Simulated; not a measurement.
**LuBrO: muon and muonium states**

Aim: the sites at which an implanted muon comes to rest in LuBrO, and what a muon-spin experiment would see there. The muon is a hydrogen atom in the runs.

Main program and level: unnamed code; DFT, PBE, plane-wave PAW, PAW set soft_1, spin-polarised where the cell is neutral, scalar-relativistic.

### 1. The starting structure

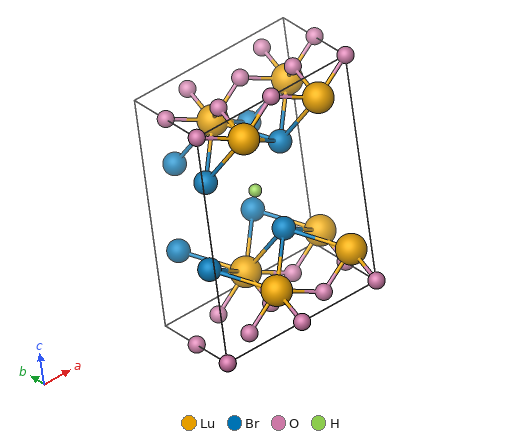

The cell as given, slightly off an axis (lutetium orange, bromine blue, oxygen pink, hydrogen green). Bonds to atoms that aren't drawn are left out. Some periodic images of atoms are drawn too.

The cell holds 25 atoms: 8 Lu, 8 Br, 8 O and 1 H. Cell: a = 7.529 Å, b = 7.529 Å, c = 9.906 Å, α = 67.7°, β = 67.7°, γ = 90.0°. It derives from LuBrO. Nearest the centre at fractional (-0.005, -0.008, 0.002): H25 at 0.00 Å, Br9 at 2.33 Å, Br16 at 2.34 Å, Br10 at 2.38 Å, Br14 at 2.42 Å, Lu1 at 3.56 Å, Lu8 at 3.60 Å, Lu3 at 3.61 Å. The cell carries charge +1.

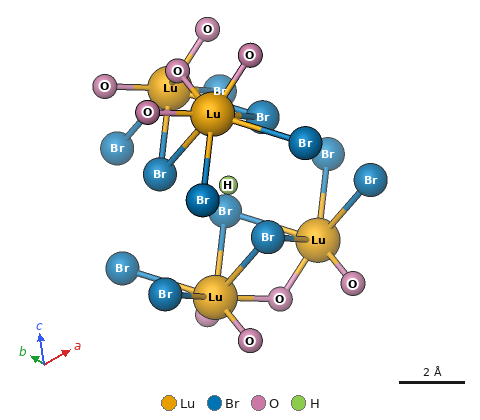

The atoms within 5 Å of the centre.

### 2. Start at (-0.005, -0.008, 0.002), cell charge +1

The muon is put into a void, 2.33 Å from the nearest atom. The cell has one electron fewer, as for a bare positive muon.

input.yaml

```yaml
crystal:
  lattice:
    - [0.0, -7.5292, 0.0]
    - [-7.5292, 0.0, 0.0]
    - [-3.7646, -3.7646, -8.354]
  atoms:
    - { symbol: Lu, position: [0.81638, 0.56638, 0.36724] }
    - { symbol: Lu, position: [0.31638, 0.56638, 0.36724] }
    - { symbol: Lu, position: [0.81638, 0.06638, 0.36724] }
    - { symbol: Lu, position: [0.31638, 0.06638, 0.36724] }
    - { symbol: Lu, position: [0.43362, 0.68362, 0.63276] }
    - { symbol: Lu, position: [0.93362, 0.68362, 0.63276] }
    - { symbol: Lu, position: [0.43362, 0.18362, 0.63276] }
    - { symbol: Lu, position: [0.93362, 0.18362, 0.63276] }
    - { symbol: Br, position: [0.6641, 0.9141, 0.1718] }
    - { symbol: Br, position: [0.1641, 0.9141, 0.1718] }
    - { symbol: Br, position: [0.6641, 0.4141, 0.1718] }
    - { symbol: Br, position: [0.1641, 0.4141, 0.1718] }
    - { symbol: Br, position: [0.5859, 0.3359, 0.8282] }
    - { symbol: Br, position: [0.0859, 0.3359, 0.8282] }
    - { symbol: Br, position: [0.5859, 0.8359, 0.8282] }
    - { symbol: Br, position: [0.0859, 0.8359, 0.8282] }
    - { symbol: O, position: [0.5, 0.5, 0.5] }
    - { symbol: O, position: [0.0, 0.5, 0.5] }
    - { symbol: O, position: [0.5, 0.0, 0.5] }
    - { symbol: O, position: [0.0, 0.0, 0.5] }
    - { symbol: O, position: [0.75, 0.75, 0.5] }
    - { symbol: O, position: [0.25, 0.75, 0.5] }
    - { symbol: O, position: [0.75, 0.25, 0.5] }
    - { symbol: O, position: [0.25, 0.25, 0.5] }
    - { symbol: H, position: [-0.00518, -0.00784, 0.00239] }
total_charge: 1
kpoints:
  mp_grid: { grid: [2, 2, 2] }
scf:
  lower_state_search: "off"
  occupations: { method: fermi_dirac, width: 0.02 }
hamiltonian:
  xc: pbe
  pseudopotentials: { kind: paw, paw: { folder: soft_1 } }
output:
  forces: true
# [... lines on directions and stored grids left out ...]
relax:
  f_tol: 0.03
  max_steps: 35
```

Started as:

```bash
$ dft run input.yaml --threads 4 --pin off --max-ram 8192MiB --backend cpu --events-out ev --progress --plain --runs-dir out
```

Numbers of over 12 decimals in the logs are rounded to 6 here.

The program printed:

```text
Engine: dft, aarch64-unknown-linux-gnu
Pseudopotentials: kind: paw
Pseudopotential: Lu, paw, valence charge 25, recommended cutoff 420 eV (normal), soft_1/Lu.paw
Pseudopotential: Br, paw, valence charge 7, recommended cutoff 420 eV (normal), soft_1/Br.paw
Pseudopotential: O, paw, valence charge 6, recommended cutoff 420 eV (normal), soft_1/O.paw
Pseudopotential: H, paw, valence charge 1, recommended cutoff 420 eV (normal), soft_1/H.paw
Functional definition: PBE
  parameter kappa = 0.804
  parameter beta = 0.066725
  exchange = pbe_x(kappa = kappa, mu = beta*pi^2/3)
  correlation = pbe_c(beta = beta)
Crystal: 25 atoms, lattice volume = 473.579 Å³
Basis set: ecut = 420 eV, 9259 PW (Γ), exchange–correlation on 108×108×144 points (8 copies of the dense FFT grid, shifted against one another)
Bands: 183, of which v1, the nominal top of the filled ones, is band 152 counted from 1 (151 counted from 0)
Symmetry: 1 space group operations
Space group: P1 (ITA 1), of the structure as read, at distance tolerance 7.8e-5 Å
k-points: 8
Non-local potential: Lu, projectors of the file, l = 0: 3, l = 1: 2, l = 2: 2, l = 3: 3
Non-local potential: Br, projectors of the file, l = 0: 2, l = 1: 2, l = 2: 2
Non-local potential: O, projectors of the file, l = 0: 2, l = 1: 2, l = 2: 1
Non-local potential: H, projectors of the file, l = 0: 2, l = 1: 1
PAW form: soft (Blöchl's): semilocal exchange-correlation on the pseudo side does not see the compensation charge
PAW one-centre angular grid: Lu, 590 points (default); XC on 64 Gauss nodes
PAW one-centre angular grid: Br, 110 points (default); XC on 64 Gauss nodes
PAW one-centre angular grid: O, 110 points (default); XC on 64 Gauss nodes
PAW one-centre angular grid: H, 110 points (default); XC on 64 Gauss nodes
Initial density: superposition of atomic densities (chi_scale 0.1, normalization cell), built separately for each of the 2 bonded fragments (scf.initial_density.interfragment_charge_transfer: auto; true builds it for the cell as a whole; a typed value also counts as a typed key of the start: scf.initial_density.chi_scale says what that changes, if anything)
Initial wavefunctions: pseudopotential atomic-orbital guess
Functional: x = pbe(κ = 0.804, μ = 0.219515), c = pbe(β = 0.066725)
SCF iter   1: F=—  HF=-144774.793432 eV  |F-HF|=—  |Δ(HF+E_count)|=         —  Δρ=1.02e-1  dr2=1.61e2  ethr=3.10e-3  ⟨swp⟩=5.9  Hψ=6226  notcnv=0  defer=12
preconditioner: auto → Resta (q_TF=auto, 2.534 Å⁻¹)  ε∞=5.9  [insulator: Δε(μ)=1.134 eV  Ē_g=11.891 eV  σ=0.020 eV  W_gap=1.00  n_scr=122 (ndim 8)  ℏωp=26.4 eV  f_vac=0.050  D(μ)=0.00/eV (n_scr^D=0)  ε∞_Penn≈5.9]
[...]
SCF converged after 9 iterations
Free energy (F): -144742.030686 eV
Harris-Foulkes:  -144742.030686 eV  (|F-HF|=2.02e-8)
Internal energy: -144742.030686 eV  (E = F + TS)
E sigma→0 (E₀):  -144742.030686 eV
Fermi energy:    10.080935 eV
[...]
--- Forces (eV/Å), atoms counted from 1 ---
  atom   1  Lu    -0.00250417     0.00002278    -0.00162396
  atom   2  Lu     0.00037661    -0.00312167     0.00089746
  atom   3  Lu    -0.00206257    -0.00171974    -0.00125897
  atom   4  Lu    -0.00074134    -0.00290089    -0.00087718
  atom   5  Lu    -0.00351404    -0.00135550    -0.00305324
  atom   6  Lu    -0.00341281    -0.00261431    -0.00168180
  atom   7  Lu     0.00219182    -0.00237772    -0.00086450
  atom   8  Lu     0.00258169     0.00020972    -0.00042692
[...]
atom  22  O      0.00040134     0.00246237     0.00070282
  atom  23  O     -0.00033795    -0.00133332     0.00104940
  atom  24  O     -0.00114685     0.00033668     0.00106158
  atom  25  H      0.00352185     0.00703022     0.00018634
  max |Σ_I F_I| component: 8.22e-4 eV/Å
--- Band table (eV; the first three rows and the last of 8) ---
  k-point 0: bands = [... 148 lower, 7.8524, 8.1636, 8.1712, 8.2066, 11.9502, 12.4638, 12.7622, 13.0817, ... 27 higher]
  k-point 1: bands = [... 148 lower, 7.8571, 7.9090, 8.0091, 8.0320, 12.3903, 12.7028, 12.9224, 13.1278, ... 27 higher]
  k-point 2: bands = [... 148 lower, 7.8364, 7.9314, 8.0448, 8.0707, 12.1870, 13.2741, 13.4471, 13.4646, ... 27 higher]
  k-point 7: bands = [... 148 lower, 7.9308, 7.9622, 7.9658, 7.9918, 12.2771, 13.3636, 13.5007, 13.5123, ... 27 higher]
--- Relaxed structure (11 steps of the walk, 11 accepted, 0 SCFs on fresh bases) ---
  F+E_penalty+E_count = -144742.03068602 eV   max|allowed force component| = 7.063e-3 eV/Å
  atoms:
    - { symbol: Lu, position: [0.827704, 0.568237, 0.363018] }
    - { symbol: Lu, position: [0.317101, 0.567238, 0.367862] }
    - { symbol: Lu, position: [0.824039, 0.074078, 0.367852] }
    - { symbol: Lu, position: [0.312277, 0.074345, 0.372510] }
    - { symbol: Lu, position: [0.446820, 0.684606, 0.627700] }
    - { symbol: Lu, position: [0.934951, 0.684872, 0.632310] }
    - { symbol: Lu, position: [0.441814, 0.191853, 0.632360] }
    - { symbol: Lu, position: [0.931252, 0.190633, 0.637158] }
    - { symbol: Br, position: [0.698690, 0.911804, 0.151316] }
    - { symbol: Br, position: [0.185143, 0.925009, 0.169758] }
    - { symbol: Br, position: [0.663828, 0.406229, 0.169810] }
    - { symbol: Br, position: [0.165950, 0.421392, 0.171240] }
    - { symbol: Br, position: [0.592419, 0.337273, 0.828884] }
    - { symbol: Br, position: [0.094647, 0.354312, 0.830435] }
    - { symbol: Br, position: [0.576409, 0.833573, 0.830390] }
    - { symbol: Br, position: [0.063497, 0.849470, 0.848807] }
    - { symbol: O, position: [0.510233, 0.507393, 0.491977] }
    - { symbol: O, position: [0.00404018, 0.504026, 0.500089] }
    - { symbol: O, position: [0.503381, 0.0033374, 0.500191] }
    - { symbol: O, position: [-0.000686173, 0.00210946, 0.508194] }
    - { symbol: O, position: [0.759883, 0.756910, 0.491913] }
    - { symbol: O, position: [0.255727, 0.755666, 0.500155] }
    - { symbol: O, position: [0.754891, 0.254885, 0.500124] }
    - { symbol: O, position: [0.248771, 0.251706, 0.508225] }
    - { symbol: H, position: [-0.117961, -0.118797, 0.000113806] }
```

It took 3.4 min on 4 threads of Arm Neoverse V1, shared host; peak memory 2.1 GiB.

Relaxation path:

```
step  energy less that of the first step (eV)  largest force component (eV/Å)
   1                                   0.0000                          0.7204
   2                                  -0.3991                          0.3892
   3                                  -0.4333                          0.3163
   4                                  -0.5202                          0.5822
   5                                  -0.7048                          0.7680
   6                                  -0.8958                          0.7762
   7                                  -1.1572                          0.5727
   8                                  -1.3314                          0.3454
   9                                  -1.4236                          0.1812
  10                                  -1.4613                          0.0458
  11                                  -1.4649                          0.0071
```

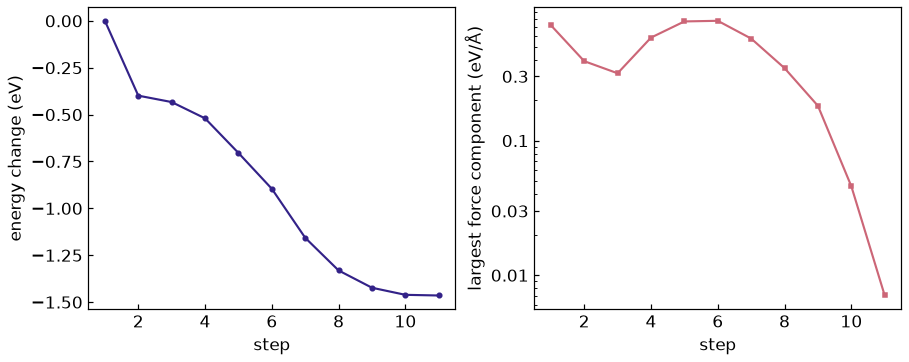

Energy and largest force along the relaxation.

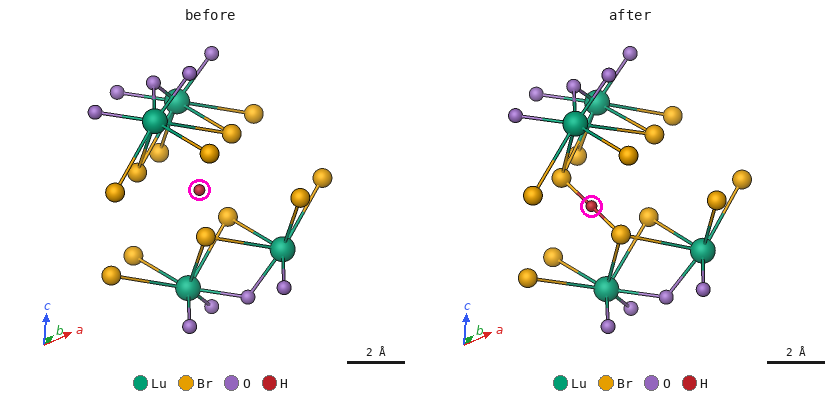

Before and after: the atoms that start within 5 Å of the centre. H25, which moves most, is ringed if it is among them.

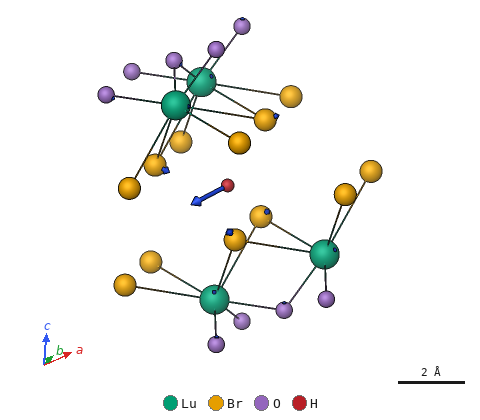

Displacements in the relaxation near the centre, scaled; the longest in the cell stands for 1.20 Å.

The atoms that moved most (Å):

```
atom      dx      dy      dz  length
 H25   0.844   0.858   0.019   1.203
 Br9   0.094  -0.183   0.171   0.268
Br16  -0.180   0.091  -0.172   0.265
Br10  -0.074  -0.151   0.017   0.169
Br14  -0.147  -0.074  -0.019   0.166
 Lu4  -0.080   0.011  -0.044   0.092
 Lu5   0.012  -0.080   0.042   0.092
 O20  -0.047  -0.026  -0.068   0.087
```

The relaxed structure:

```xyz
25
Lattice="0.0000 -7.5292 0.0000 -7.5292 0.0000 0.0000 -3.7646 -3.7646 -8.3540" Properties=species:S:1:pos:R:3 pbc="T T T"
Lu   -5.6450   -7.5986   -3.0327
Lu   -5.6557   -3.7724   -3.0731
Lu   -1.9426   -7.5892   -3.0730
Lu   -1.9621   -3.7536   -3.1119
Lu   -7.5176   -5.7272   -5.2438
Lu   -7.5369   -9.4198   -5.2823
Lu   -3.8251   -5.7071   -5.2827
Lu   -3.8340   -9.4102   -5.3228
Br   -7.4348   -5.8302   -1.2641
Br   -7.6036   -2.0330   -1.4182
Br   -3.6978   -5.6374   -1.4186
Br   -3.8174   -1.8941   -1.4305
Br   -5.6598   -7.5809   -6.9245
Br   -5.7939   -3.8389   -6.9375
Br   -9.4022   -7.4660   -6.9371
Br   -9.5913   -3.6735   -7.0909
O    -5.6724   -5.6937   -4.1100
O    -5.6775   -1.9131   -4.1777
O    -1.9081   -5.6731   -4.1786
O    -1.9290   -1.9080   -4.2454
O    -7.5508   -7.5732   -4.1094
O    -7.5724   -3.8083   -4.1783
O    -3.8018   -7.5665   -4.1780
O    -3.8084   -3.7863   -4.2457
H     0.8940    0.8877   -0.0010
```

Nearest to the muon at the end: Br 1.70 Å, Br 1.70 Å, Lu 3.33 Å, Lu 3.33 Å, Br 3.39 Å, Br 3.39 Å. The second moment of the nuclear dipoles gives a zero-field width Δ of 0.296 μs⁻¹.

### 3. Start at (-0.005, -0.008, 0.002), neutral cell

The muon is put into a void, 2.33 Å from the nearest atom. The cell keeps the electron, as for muonium.

input.yaml, as its differences from that of step 2:

```diff
@@ -30,4 +30,5 @@
     - { symbol: O, position: [0.25, 0.25, 0.5] }
-    - { symbol: H, position: [-0.00518, -0.00784, 0.00239] }
-total_charge: 1
+    - { symbol: H, position: [-0.00518, -0.00784, 0.00239], spin: 0.8 }
+magnetization:
+  spin_polarized: true
 kpoints:
```

The program printed:

```text
[...]
Crystal: 25 atoms, lattice volume = 473.579 Å³
Basis set: ecut = 420 eV, 9259 PW (Γ), exchange–correlation on 108×108×144 points (8 copies of the dense FFT grid, shifted against one another)
Bands: 184, of which v1, the nominal top of the filled ones, is band 153 counted from 1 (152 counted from 0)
Symmetry: 1 space group operations
[...]
k-points: 8
[...]
Starting moments: Σ|m| = 0.8 μB on 1 of 25 sites
[...]
SCF iter   1: F=—  HF=-144752.911596 eV  |F-HF|=—  |Δ(HF+E_count)|=         —  Δρ=4.39e-2 (↑4.39e-2 ↓4.26e-2)  dr2=1.05e2  dr2_m=7.45e-2  M=0.520 μB ∫|m|=0.638 μB  β_m=0.30  ethr=3.10e-3  ⟨swp⟩=6.3  Hψ=12915  notcnv=0  defer=3
[...]
spin=Collinear: Kerker preconditioning applied to the charge; magnetization (m = ρ↑ − ρ↓) channel mixes plain (no charge-response kernel on spin).
[...]
- { symbol: Lu, position: [0.932447, 0.183085, 0.633752] }
    - { symbol: Br, position: [0.653242, 0.913432, 0.173924] }
    - { symbol: Br, position: [0.171917, 0.913499, 0.173767] }
    - { symbol: Br, position: [0.665670, 0.415356, 0.169505] }
    - { symbol: Br, position: [0.164941, 0.415344, 0.169539] }
    - { symbol: Br, position: [0.584673, 0.334682, 0.830588] }
    - { symbol: Br, position: [0.086781, 0.344535, 0.826560] }
    - { symbol: Br, position: [0.584639, 0.835405, 0.830671] }
    - { symbol: Br, position: [0.087007, 0.826348, 0.826167] }
    - { symbol: O, position: [0.500597, 0.499232, 0.499975] }
    - { symbol: O, position: [-0.000812385, 0.499209, 0.500031] }
    - { symbol: O, position: [0.500530, 0.000530415, 0.500124] }
    - { symbol: O, position: [-0.000895786, 0.000498462, 0.500182] }
    - { symbol: O, position: [0.750803, 0.750845, 0.498176] }
    - { symbol: O, position: [0.249794, 0.749712, 0.500106] }
    - { symbol: O, position: [0.749897, 0.249971, 0.500062] }
    - { symbol: O, position: [0.248918, 0.248898, 0.501968] }
    - { symbol: H, position: [-0.00170755, -0.0041939, 0.000428365] }
[key lines of the parts left out:]
SCF converged after 8 iterations
Magnetization: 1.0000 μB (153.0000 up, 152.0000 down)
Free energy (F): -144730.663938 eV
Fermi energy:    11.020985 eV
```

Run time: 2.5 min. Hardware: 4 threads; peak memory 2.5 GiB; 10 min of CPU time.

Step by step:

| step | energy less that of the first step (eV) | largest force component (eV/Å) |
| --- | --- | --- |
| 1 | 0.0000 | 0.2909 |
| 2 | -0.0044 | 0.2891 |
| 3 | -0.0451 | 0.0704 |
| 4 | -0.0473 | 0.0041 |

The atoms that moved most (Å):

| atom | dx | dy | dz | length |
| --- | --- | --- | --- | --- |
| Br16 | 0.080 | -0.001 | 0.017 | 0.081 |
| Br9 | -0.003 | 0.074 | -0.018 | 0.076 |
| Br10 | -0.003 | -0.066 | -0.016 | 0.068 |
| Br14 | -0.059 | 0.000 | 0.014 | 0.060 |
| H25 | -0.020 | -0.019 | 0.016 | 0.032 |
| Br15 | -0.006 | 0.000 | -0.021 | 0.021 |
| Br13 | 0.000 | 0.000 | -0.020 | 0.020 |
| Br11 | -0.001 | -0.003 | 0.019 | 0.019 |

The relaxed structure:

```cif
data_structure
_symmetry_space_group_name_H-M 'P 1'
_symmetry_Int_Tables_number 1
_cell_length_a 7.5292
_cell_length_b 7.5292
_cell_length_c 9.9062
_cell_angle_alpha 67.665
_cell_angle_beta 67.665
_cell_angle_gamma 90.000
_cell_volume 473.58
loop_
_atom_site_label
_atom_site_type_symbol
_atom_site_fract_x
_atom_site_fract_y
_atom_site_fract_z
_atom_site_occupancy
Lu1 Lu 0.81674 0.56620 0.36634 1
Lu2 Lu 0.31618 0.56616 0.36737 1
Lu3 Lu 0.81667 0.06731 0.36648 1
Lu4 Lu 0.31611 0.06610 0.36749 1
Lu5 Lu 0.43353 0.68346 0.63272 1
Lu6 Lu 0.93348 0.68344 0.63277 1
Lu7 Lu 0.43365 0.18311 0.63370 1
Lu8 Lu 0.93245 0.18309 0.63375 1
Br9 Br 0.65324 0.91343 0.17392 1
Br10 Br 0.17192 0.91350 0.17377 1
Br11 Br 0.66567 0.41536 0.16951 1
Br12 Br 0.16494 0.41534 0.16954 1
Br13 Br 0.58467 0.33468 0.83059 1
Br14 Br 0.08678 0.34454 0.82656 1
Br15 Br 0.58464 0.83540 0.83067 1
Br16 Br 0.08701 0.82635 0.82617 1
O17 O 0.50060 0.49923 0.49997 1
O18 O 0.99919 0.49921 0.50003 1
O19 O 0.50053 0.00053 0.50012 1
O20 O 0.99910 0.00050 0.50018 1
O21 O 0.75080 0.75084 0.49818 1
O22 O 0.24979 0.74971 0.50011 1
O23 O 0.74990 0.24997 0.50006 1
O24 O 0.24892 0.24890 0.50197 1
H25 H 0.99829 0.99581 0.00043 1
```

Nearest to the muon at the end: Br 2.42 Å, Br 2.43 Å, Br 2.44 Å, Br 2.45 Å, Lu 3.58 Å, Lu 3.59 Å. The cell's moment is 1.00 μB; no contact coupling was obtained.

(Part 1 of 2 ends here.)

[Logs are printed without paths, hosts, clocks, repeated set-up lines and the standing remarks that a program may print on its own settings, such as how far it seeks lower states.]

[Hosts, paths, dates, database ids (printed as entryN), source tags and the programs' standing remarks are cut or masked in the printed files.]
